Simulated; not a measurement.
# The first electron to leave Mo¹¹⁺

Mo¹¹⁺ stands in [Ar] 3d10 4s2 4p1. From which sub-shell is an electron easiest to take? Each removal is a run of its own. The parent's configuration is the lowest that an earlier search found at this level.

Program: a radial shooting solver on a logarithmic mesh, Libxc functionals. Level of theory: non-relativistic Kohn-Sham, PBE, spin-polarised, spherical densities, point nucleus; open shells are filled with parallel spins first. These are calculated values, not measurements, unless marked.

4 further runs of the same task are left out: 1 that didn't finish, 3 set aside as unsound or not needed.

## (1) The atom as given

```
element       : molybdenum (Z = 42)
charge        : +11
electrons     : 31
configuration : [Ar] 3d10 4s2 4p1
```

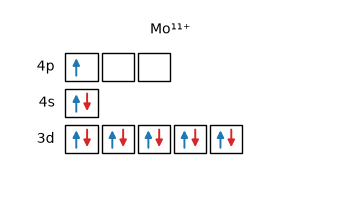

Outer shells as boxes.

In the logs a row gives level, spin channel, occupation and eigenvalue; Etot, Ekin, Encl (electron-nucleus), Eh (Hartree) and Exc are energies, all in hartree; err is the last residual, it the number of iterations.

## (2) The parent, Mo¹¹⁺

The parent was computed earlier with the same settings: E = -3938.797458 hartree. Its outer levels (eV):

```
  level  occupation  energy (eV)
  3p up           3      -583.34
3p down           3      -582.99
  3d up           5      -434.67
3d down           5      -434.30
  4s up           1      -244.12
4s down           1      -241.72
  4p up           1      -217.23
4p down           0      -214.85
```

## (3) Remove 4p: [Ar] 3d10 4s2

Settings of this run:

```text
Z 42
configuration [Ar] 3d10 4s2
relativity non-relativistic
functional pbe,pbe
spin polarised
nucleus point
```

Standard output:

```text
1s      1   1.0000        -719.42014109
2s      1   1.0000        -107.63832541
2p      1   3.0000         -99.88760941
3s      1   1.0000         -25.42007393
3p      1   3.0000         -22.43331875
3d      1   5.0000         -16.97238314
4s      1   1.0000          -9.72333418
1s      2   1.0000        -719.42014109
2s      2   1.0000        -107.63832541
2p      2   3.0000         -99.88760941
3s      2   1.0000         -25.42007393
3p      2   3.0000         -22.43331875
3d      2   5.0000         -16.97238314
4s      2   1.0000          -9.72333418
Etot -3930.4454817749856
Ekin 3928.978550280479
Encl -9082.697986659188
Eh 1336.792619802135
Exc -113.51866519841136
err 2.884390415443579e-09
it 14
```

E − E(parent) = 227.27 eV.

## (4) Remove 4s: [Ar] 3d10 4s1 4p1

Settings of this run:

```text
Z 42
configuration [Ar] 3d10 4s1 4p1
relativity non-relativistic
functional pbe,pbe
spin polarised
nucleus point
```

Standard output:

```text
1s      1   1.0000        -719.44361584
2s      1   1.0000        -107.66491332
2p      1   3.0000         -99.91398464
3s      1   1.0000         -25.45992806
3p      1   3.0000         -22.47393576
3d      1   5.0000         -17.01308634
4s      1   1.0000          -9.82729151
4p      1   1.0000          -8.82165123
1s      2   1.0000        -719.42436901
2s      2   1.0000        -107.65263001
2p      2   3.0000         -99.89785285
3s      2   1.0000         -25.42967813
3p      2   3.0000         -22.44165167
3d      2   5.0000         -16.98108079
4s      2   0.0000          -9.62767371
4p      2   0.0000          -8.61834494
Etot -3929.536262126882
Ekin 3928.07830085265
Encl -9080.14439605201
Eh 1336.1037707200917
Exc -113.573937647614
err 5.256738667871339e-10
it 15
```

E − E(parent) = 252.01 eV.

## (5) Remove 3d: [Ar] 3d9 4s2 4p1

Settings of this run:

```text
Z 42
configuration [Ar] 3d9 4s2 4p1
relativity non-relativistic
functional pbe,pbe
spin polarised
nucleus point
```

Standard output:

```text
1s      1   1.0000        -720.44213607
2s      1   1.0000        -108.77040827
2p      1   3.0000        -101.01256499
3s      1   1.0000         -26.20780908
3p      1   3.0000         -23.23224006
3d      1   5.0000         -17.82892036
4s      1   1.0000         -10.01803073
4p      1   1.0000          -9.00105154
1s      2   1.0000        -720.43221789
2s      2   1.0000        -108.70058939
2p      2   3.0000        -100.95675377
3s      2   1.0000         -26.11977243
3p      2   3.0000         -23.14039965
3d      2   4.0000         -17.72543632
4s      2   1.0000          -9.91057616
4p      2   0.0000          -8.89498900
Etot -3921.95930492309
Ekin 3920.5178751750796
Encl -9041.519492806172
Eh 1311.265271204485
Exc -112.22295849648205
err 3.1370390049441807e-10
it 15
```

E − E(parent) = 458.19 eV.

## (6) Remove 3p: [Ne] 3s2 3p5 3d10 4s2 4p1

Settings of this run:

```text
Z 42
configuration [Ne] 3s2 3p5 3d10 4s2 4p1
relativity non-relativistic
functional pbe,pbe
spin polarised
nucleus point
```

Standard output:

```text
1s      1   1.0000        -720.63738393
2s      1   1.0000        -108.65050088
2p      1   3.0000        -100.93765353
3s      1   1.0000         -26.18036377
3p      1   3.0000         -23.20371408
3d      1   5.0000         -17.76454393
4s      1   1.0000         -10.01378059
4p      1   1.0000          -8.99679915
1s      2   1.0000        -720.58532345
2s      2   1.0000        -108.61999754
2p      2   3.0000        -100.88598706
3s      2   1.0000         -26.07752747
3p      2   2.0000         -23.09856722
3d      2   5.0000         -17.67226119
4s      2   1.0000          -9.90599563
4p      2   0.0000          -8.89088684
Etot -3916.538704436196
Ekin 3915.09643477133
Encl -9031.87225197853
Eh 1312.372380691078
Exc -112.13526792007494
err 2.81609998975839e-10
it 15
```

E − E(parent) = 605.69 eV.

## (7) All runs together

```
     case        final configuration  Δ-SCF (eV)  −ε of the level emptied (eV)
remove 4p              [Ar] 3d10 4s2      227.27                        217.23
remove 4s          [Ar] 3d10 4s1 4p1      252.01                        241.72
remove 3d           [Ar] 3d9 4s2 4p1      458.19                        434.30
remove 3p  [Ne] 3s2 3p5 3d10 4s2 4p1      605.69                        582.99
```

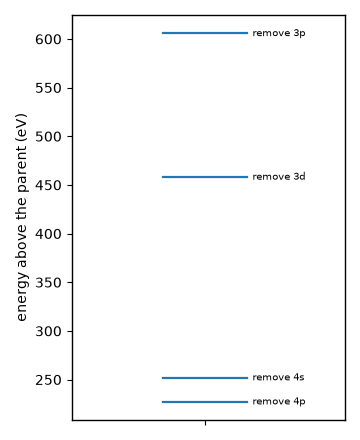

Cost of each removal (blue) and rearrangement (red).

**Reading.** Removal from 4p costs least (227.27 eV), ahead of 4s (252.01 eV). 4p is also the highest occupied level of the parent. NIST lists 230.3 eV (semi-empirical), between the same two configurations. Relativity is left out here, which matters for elements this heavy. Open shells are spherical and high-spin; term and fine-structure splittings are not resolved.

Run times: 5 timed runs behind this took 0.13 to 0.16 s of wall time each (median 0.15 s), on one thread (processor not recorded).
